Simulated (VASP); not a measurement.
Run report: SbSi7O16 (charge −1), efg calculation (part 1 of 3)

The run: efg calculation of SbSi7O16 (defect cell, 24 atoms in the cell, total charge −1). Method and program: Kohn-Sham DFT of a periodic cell, PBE, VASP PAW PBE potentials, recommended, no spin polarisation (VASP 6.6.1).

The structure derives from an entry of the Crystallography Open Database. It belongs to a series of runs on one base structure; here: Sb on a Si site, charge -1, host positions.

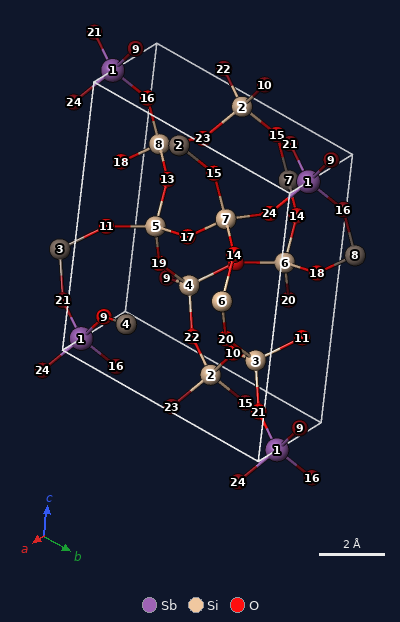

Figure 1. The structure (ball-and-stick view of the reduced cell, seen slightly off an axis; neighbours outside the cell are drawn fainter; atoms are numbered from 1 in the order of the input).

**Summary**

```csv
quantity,value
outcome,converged
electrons treated,130
free energy,−163.8672 eV
Fermi energy of the self-consistent step,7.065 eV
gap on the k-point mesh,0.78 eV
pressure,33.02 GPa
largest force (length of the vector),19.921 eV/Å
hardware,"1 thread of Intel Xeon (Granite Rapids), 64 GiB of memory available, shared host"
wall time,13 min
peak memory,0.59 GiB
```

**INCAR**
```
SYSTEM = Si7SbO16
PREC     = Accurate       ! precision mode
ENCUT    = 520            ! plane-wave cutoff, eV
EDIFF    = 1E-8           ! SCF threshold, eV
ISMEAR   = -1             ! smearing method
SIGMA    = 0.01           ! smearing width, eV
LREAL    = Auto         
LASPH    = .TRUE.         ! aspherical terms in the spheres
NELM     = 100            ! most SCF steps
ALGO     = Fast           ! electronic algorithm
ISIF     = 2              ! what is computed and relaxed
LWAVE    = .FALSE.        ! write WAVECAR
LCHARG   = .FALSE.        ! write CHGCAR
GGA      = PE             ! functional
LEFG     = .TRUE.       
NELECT   = 130.0        
NBANDS   = 82             ! bands
```

**KPOINTS**
```
Automatic mesh
0
G
  3 3 3
  0 0 0
```

**POSCAR**
```
Si7SbO16
1.0
    0.0000000000      4.9820000000      6.9630000000
    4.9820000000      0.0000000000      6.9630000000
    4.9820000000      4.9820000000      0.0000000000
Sb Si O
1 7 16
Direct
    0.0000000000      0.0000000000      0.2989700000
    0.5000000000      0.5000000000      0.7989700000
    0.4239700000      0.8260300000      0.3750000000
    0.9239700000      0.3260300000      0.8750000000
    0.2500000000      0.2500000000      0.4510300000
    0.7500000000      0.7500000000      0.9510300000
    0.0760300000      0.6739700000      0.1250000000
    0.5760300000      0.1739700000      0.6250000000
    0.0208550000      0.1572750000      0.0826150000
    0.5208550000      0.6572750000      0.5826150000
    0.3857450000      0.0423850000      0.3541450000
    0.8857450000      0.5423850000      0.8541450000
    0.4072750000      0.2708550000      0.4892550000
    0.9072750000      0.7708550000      0.9892550000
    0.2923850000      0.6357450000      0.9677250000
    0.7923850000      0.1357450000      0.4677250000
    0.1142550000      0.4576150000      0.2822750000
    0.6142550000      0.9576150000      0.7822750000
    0.0927250000      0.2291450000      0.6673850000
    0.5927250000      0.7291450000      0.1673850000
    0.2076150000      0.8642550000      0.3958550000
    0.7076150000      0.3642550000      0.8958550000
    0.4791450000      0.3427250000      0.7607450000
    0.9791450000      0.8427250000      0.2607450000
```

Launched with:
```bash
cat potpaw_PBE.64/Sb/POTCAR potpaw_PBE.64/Si/POTCAR potpaw_PBE.64/O/POTCAR > POTCAR
mpirun -np 1 vasp_std > vasp.out
```

**OSZICAR**
```
N       E                     dE             d eps       ncg     rms          rms(c)
DAV:   1     0.971778045925E+03    0.97178E+03   -0.66880E+04  1656   0.145E+03
DAV:   2    -0.109030618506E+03   -0.10808E+04   -0.10579E+04  2062   0.341E+02
DAV:   3    -0.192299518913E+03   -0.83269E+02   -0.82824E+02  1944   0.103E+02
DAV:   4    -0.193843038124E+03   -0.15435E+01   -0.15383E+01  2000   0.144E+01
DAV:   5    -0.193876849366E+03   -0.33811E-01   -0.33769E-01  1968   0.215E+00    0.479E+01
RMM:   6    -0.163284754912E+03    0.30592E+02   -0.11159E+02  1816   0.345E+01    0.228E+01
RMM:   7    -0.163854463562E+03   -0.56971E+00   -0.15814E+01  1980   0.117E+01    0.937E+00
RMM:   8    -0.163811471684E+03    0.42992E-01   -0.15850E+00  1995   0.467E+00    0.206E+00
RMM:   9    -0.163849135765E+03   -0.37664E-01   -0.42303E-01  2006   0.240E+00    0.600E-01
RMM:  10    -0.163865645028E+03   -0.16509E-01   -0.15308E-01  2145   0.111E+00    0.472E-01
RMM:  11    -0.163866643417E+03   -0.99839E-03   -0.16742E-02  2001   0.455E-01    0.212E-01
RMM:  12    -0.163867285102E+03   -0.64168E-03   -0.88653E-03  1989   0.337E-01    0.118E-01
RMM:  13    -0.163867194501E+03    0.90601E-04   -0.27900E-03  2057   0.168E-01    0.440E-02
RMM:  14    -0.163867213383E+03   -0.18882E-04   -0.37261E-04  2022   0.640E-02    0.147E-02
RMM:  15    -0.163867225785E+03   -0.12402E-04   -0.13526E-04  2180   0.299E-02    0.115E-02
RMM:  16    -0.163867226695E+03   -0.90991E-06   -0.16149E-05  2000   0.129E-02    0.388E-03
RMM:  17    -0.163867227693E+03   -0.99782E-06   -0.59978E-06  2017   0.699E-03    0.605E-03
RMM:  18    -0.163867227817E+03   -0.12409E-06   -0.16702E-06  2109   0.323E-03    0.262E-03
RMM:  19    -0.163867227823E+03   -0.63901E-08   -0.11936E-06  1998   0.352E-03    0.235E-03
RMM:  20    -0.163867227870E+03   -0.46597E-07   -0.37740E-07  1990   0.193E-03    0.143E-03
RMM:  21    -0.163867227817E+03    0.52740E-07   -0.89151E-08  1730   0.872E-04    0.737E-04
RMM:  22    -0.163867227771E+03    0.45986E-07   -0.70847E-08  1818   0.836E-04    0.489E-04
RMM:  23    -0.163867227765E+03    0.65447E-08   -0.10154E-08  1349   0.299E-04
   1 F= -.16386723E+03 E0= -.16386723E+03  d E =-.299046E-13
```

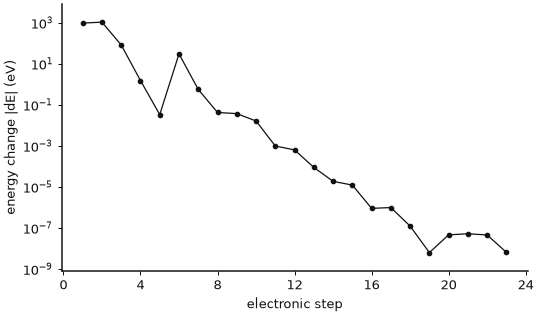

Figure 2. Convergence of the self-consistent field: energy change |dE| against the electronic step. It takes 23 electronic steps. The density is held fixed in the first few steps, and dE rises again when its update begins.

**Parts of OUTCAR**
```
SYSTEM = Si7SbO16
   PREC = Accurate
   ENCUT = 520
   EDIFF = 1E-8
   ISMEAR = -1
   LREAL = Auto
   LASPH = .TRUE.
   NELM = 100
   ISIF = 2
   GGA = PE
   NELECT = 130.0

 ion  position               nearest neighbor table
   1  0.000  0.000  0.299-  24 1.60   9 1.60  21 1.61  16 1.61   3 3.08   4 3.08   7 3.08   8 3.08

   2  0.500  0.500  0.799-  23 1.60  10 1.60  22 1.61  15 1.61   3 3.08   4 3.08   7 3.08   8 3.08

   3  0.424  0.826  0.375-  11 1.60  21 1.60  20 1.61  10 1.61   1 3.08   2 3.08   5 3.08   6 3.08

   4  0.924  0.326  0.875-  12 1.60  22 1.60  19 1.61   9 1.61   1 3.08   2 3.08   5 3.08   6 3.08

   5  0.250  0.250  0.451-  13 1.60  19 1.60  11 1.61  17 1.61   3 3.08   4 3.08   7 3.08   8 3.08

   6  0.750  0.750  0.951-  14 1.60  20 1.60  12 1.61  18 1.61   3 3.08   4 3.08   7 3.08   8 3.08

   7  0.076  0.674  0.125-  15 1.60  17 1.60  14 1.61  24 1.61   1 3.08   2 3.08   5 3.08   6 3.08

   8  0.576  0.174  0.625-  16 1.60  18 1.60  13 1.61  23 1.61   1 3.08   2 3.08   5 3.08   6 3.08

   9  0.021  0.157  0.083-   1 1.60   4 1.61
  10  0.521  0.657  0.583-   2 1.60   3 1.61
  11  0.386  0.042  0.354-   3 1.60   5 1.61
  12  0.886  0.542  0.854-   4 1.60   6 1.61
  13  0.407  0.271  0.489-   5 1.60   8 1.61
  14  0.907  0.771  0.989-   6 1.60   7 1.61
  15  0.292  0.636  0.968-   7 1.60   2 1.61
  16  0.792  0.136  0.468-   8 1.60   1 1.61
  17  0.114  0.458  0.282-   7 1.60   5 1.61
  18  0.614  0.958  0.782-   8 1.60   6 1.61
  19  0.093  0.229  0.667-   5 1.60   4 1.61
  20  0.593  0.729  0.167-   6 1.60   3 1.61
  21  0.208  0.864  0.396-   3 1.60   1 1.61
  22  0.708  0.364  0.896-   4 1.60   2 1.61
  23  0.479  0.343  0.761-   2 1.60   8 1.61
  24  0.979  0.843  0.261-   1 1.60   7 1.61

  LATTYP: Found a body centered tetragonal cell.
 ALAT       =     7.0456119677
 C/A-ratio  =     1.9765493847

  Lattice vectors:

 A1 = (  -4.9820000000,   0.0000000000,   6.9630000000)
 A2 = (   4.9820000000,   0.0000000000,   6.9630000000)
 A3 = (   0.0000000000,   4.9820000000,  -6.9630000000)

Analysis of symmetry for initial positions (statically):
=====================================================================
 Subroutine PRICEL returns:
 Original cell was already a primitive cell.

 Routine SETGRP: Setting up the symmetry group for a
 body centered tetragonal supercell.

 Subroutine GETGRP returns: Found  2 space group operations
 (whereof  2 operations were pure point group operations)
 out of a pool of 16 trial point group operations.

The static configuration has the point symmetry C_2 .

Analysis of symmetry for dynamics (positions and initial velocities):
=====================================================================
 Subroutine PRICEL returns:
 Original cell was already a primitive cell.

 Routine SETGRP: Setting up the symmetry group for a
 body centered tetragonal supercell.

 Subroutine GETGRP returns: Found  2 space group operations
 (whereof  2 operations were pure point group operations)
 out of a pool of 16 trial point group operations.

The dynamic configuration has the point symmetry C_2 .

 Subroutine INISYM returns: Found  2 space group operations
 (whereof  2 operations are pure point group operations),
 and found     1 'primitive' translations

----------------------------------------------------------------------------------------

                                     Primitive cell

  volume of cell :     345.6478

  direct lattice vectors                    reciprocal lattice vectors
     0.000000000  4.982000000  6.963000000    -0.100361301  0.100361301  0.071808129
     4.982000000  0.000000000  6.963000000     0.100361301 -0.100361301  0.071808129
     4.982000000  4.982000000  0.000000000     0.100361301  0.100361301 -0.071808129

  length of vectors
     8.561757588  8.561757588  7.045611968     0.159063474  0.159063474  0.159063474

  position of ions in fractional coordinates (direct lattice)
     0.000000000  0.000000000  0.298970000
     0.500000000  0.500000000  0.798970000
     0.423970000  0.826030000  0.375000000
     0.923970000  0.326030000  0.875000000
     0.250000000  0.250000000  0.451030000
     0.750000000  0.750000000  0.951030000
     0.076030000  0.673970000  0.125000000
     0.576030000  0.173970000  0.625000000
     0.020855000  0.157275000  0.082615000
     0.520855000  0.657275000  0.582615000
     0.385745000  0.042385000  0.354145000
     0.885745000  0.542385000  0.854145000
     0.407275000  0.270855000  0.489255000
     0.907275000  0.770855000  0.989255000
     0.292385000  0.635745000  0.967725000
     0.792385000  0.135745000  0.467725000
     0.114255000  0.457615000  0.282275000
     0.614255000  0.957615000  0.782275000
     0.092725000  0.229145000  0.667385000
     0.592725000  0.729145000  0.167385000
     0.207615000  0.864255000  0.395855000
     0.707615000  0.364255000  0.895855000
     0.479145000  0.342725000  0.760745000
     0.979145000  0.842725000  0.260745000

  ion indices of the primitive-cell ions
   primitive index   ion index
                 1           1
                 2           2
                 3           3
                 4           4
                 5           5
                 6           6
                 7           7
                 8           8
                 9           9
                10          10
                11          11
                12          12
                13          13
                14          14
                15          15
                16          16
                17          17
                18          18
                19          19
                20          20
                21          21
                22          22
                23          23
                24          24

----------------------------------------------------------------------------------------

 KPOINTS: Automatic mesh

Automatic generation of k-mesh.
 Grid dimensions read from file:
 generate k-points for:    3    3    3

 Generating k-lattice:

  Cartesian coordinates                     Fractional coordinates (reciprocal lattice)
    -0.033453767  0.033453767  0.023936043     0.333333333  0.000000000  0.000000000
     0.033453767 -0.033453767  0.023936043     0.000000000  0.333333333  0.000000000
     0.033453767  0.033453767 -0.023936043     0.000000000  0.000000000  0.333333333

  Length of vectors
     0.053021158  0.053021158  0.053021158

  Shift w.r.t. Gamma in fractional coordinates (k-lattice)
     0.000000000  0.000000000  0.000000000

 Subroutine IBZKPT returns following result:
 ===========================================

 Found     10 irreducible k-points:

 Following reciprocal coordinates:
            Coordinates               Weight
  0.000000  0.000000  0.000000      1.000000
  0.333333  0.000000  0.000000      2.000000
  0.000000  0.000000 -0.333333      4.000000
  0.000000  0.333333  0.000000      2.000000
  0.333333  0.333333  0.000000      2.000000
 -0.333333  0.333333  0.000000      2.000000
  0.333333  0.333333 -0.333333      2.000000
  0.333333  0.000000  0.333333      4.000000
 -0.333333  0.000000  0.333333      4.000000
  0.000000 -0.333333  0.333333      4.000000
   k-points           NKPTS =     10   k-points in BZ     NKDIM =     10   number of bands    NBANDS=     82
   number of dos      NEDOS =    301   number of ions     NIONS =     24
   total plane-waves  NPLWV = 221184
   dimension x,y,z NGX =    64 NGY =   64 NGZ =   54
   dimension x,y,z NGXF=   128 NGYF=  128 NGZF=  108
   ions per type =               1   7  16
   NGX,Y,Z   is equivalent  to a cutoff of  12.43, 12.43, 12.74 a.u.
   NGXF,Y,Z  is equivalent  to a cutoff of  24.85, 24.85, 25.48 a.u.
 SYSTEM =  Si7SbO16
   PREC   = accura    normal or accurate (medium, high low for compatibility)
   ISTART =      0    job   : 0-new  1-cont  2-samecut
   ICHARG =      2    charge: 1-file 2-atom 10-const
   ISPIN  =      1    spin polarized calculation?
   LNONCOLLINEAR =      F non collinear calculations
   LSORBIT =      F    spin-orbit coupling
   LASPH  =      T    aspherical Exc in radial PAW
   ENCUT  =  520.0 eV  38.22 Ry    6.18 a.u.  15.92 15.92 13.10*2*pi/ulx,y,z
   NELM   =    100;   NELMIN=  2; NELMDL= -5     # of ELM steps
   EDIFF  = 0.1E-07   stopping-criterion for ELM
   LREAL  =      T    real-space projection
   EDIFFG = 0.1E-06   stopping-criterion for IOM
   NSW    =      0    number of steps for IOM
   IBRION =     -1    ionic relax: 0-MD 1-quasi-New 2-CG
   NFREE  =      0    steps in history (QN), initial steepest desc. (CG)
   ISIF   =      2    stress and relaxation
   ISYM   =      2    0-nonsym 1-usesym 2-fastsym
   POTIM  = 0.5000    time-step for ionic-motion
   TEBEG  =    0.0;   TEEND  =   0.0 temperature during run
   PSTRESS=    0.0 pullay stress
   NELECT =     130.0000    total number of electrons
   NUPDOWN=      -1.0000    fix difference up-down
   EMIN   =  10.00;   EMAX   =-10.00  energy-range for DOS
   EFERMI =   0.00;   METHOD = LEGACY
   ISMEAR =    -1;   SIGMA  =   0.01  broadening in eV -4-tet -1-fermi 0-gaus
   EFERMI_NEDOS =   21; number of points for ismear=-14 and -15
   IALGO  =     68    algorithm
   IMIX   =      4    mixing-type and parameters
     AMIX     =   0.40;   BMIX     =  1.00
     AMIX_MAG =   1.60;   BMIX_MAG =  1.00
  volume/ion in A,a.u.               =      14.40        97.19
  Fermi-wavevector in a.u.,A,eV,Ry     =   1.181711  2.233110 18.999737  1.396441
  Thomas-Fermi vector in A             =   2.317979
   LORBIT       =      0    0 simple, 1 ext, 2 COOP (PROOUT), +10 PAW based schemes
   GGA     = PE    functional components
   LHFCALC =     F    Hartree Fock is set to
   AEXX    =    0.0000 exact exchange contribution
```
